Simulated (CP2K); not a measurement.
System: HgF₂, space group Fm-3m (No. 225).

Starting cell:
```yaml
crystal:
  lattice:
    - [3.91737, 0.00000, 0.00000]
    - [1.95869, 3.39254, 0.00000]
    - [1.95869, 1.13085, 3.19852]
  atoms:
    - { symbol: Hg, position: [0.00000, 0.00000, 0.00000] }
    - { symbol: F, position: [0.75000, 0.75000, 0.75000] }
    - { symbol: F, position: [0.25000, 0.25000, 0.25000] }
```

Method: DFT in Gaussian orbitals with a plane-wave density, no spin polarisation; energies at scaled volumes of the given cell, shape and fractions fixed, counted from the fit's minimum, third-order Birch-Murnaghan fit (CP2K 2026.2). Level: PBEsol.

```csv
setting,value
k mesh,8×8×8
occupations,Fermi–Dirac
smearing width,0.05 eV
potentials,GTH PBE with UZH DZVP basis
density cutoff,10200 eV
program settings,"ngrids 4, basis sets Hg DZVP-MOLOPT-PBE-GTH-q12, basis sets F DZVP-MOLOPT-PBE-GTH-q7, cutoff ry 750 Ry, rel cutoff ry 60 Ry"
```

Predict the energy and pressure against volume. The volume takes the values 13.32, 13.60, 13.89, 14.17, 14.45, 14.74, 15.02 Å³/atom.

A third-order Birch–Murnaghan fit gives V0 = 14.43 Å³/atom, B0 = 96.6 GPa and B′ = 5.4. The energy is 30.91 meV/atom at volume 13.32 Å³/atom and 6.63 meV/atom at 15.02 Å³/atom; the lowest computed point is at volume 14.45 Å³/atom (−0.06 meV/atom). The pressure falls from 9.89 GPa at volume 13.32 Å³/atom to −3.55 GPa at 15.02 Å³/atom, and changes sign near 14.44 Å³/atom.

```
volume (Å³/atom)  energy (meV/atom)  pressure (GPa)
           13.32              30.91            9.89
           13.60              16.08            6.94
           13.89               7.06            4.30
           14.17               1.56            1.97
           14.45              -0.06           -0.10
           14.74               1.76           -1.93
           15.02               6.63           -3.55
```

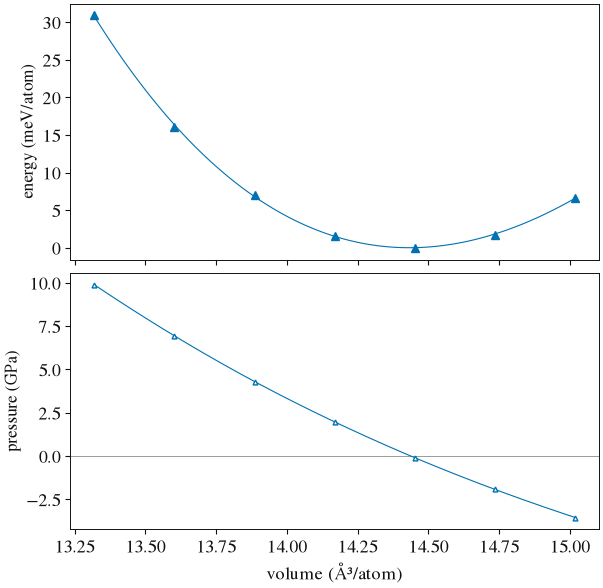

Limits of the calculation: spin-orbit coupling left out, heavy elements.

The PBEsol equation of state behind this (3 atoms in its input) took 2.5 min on 2 threads of Arm Neoverse V2. The host was shared, so the time is rough.
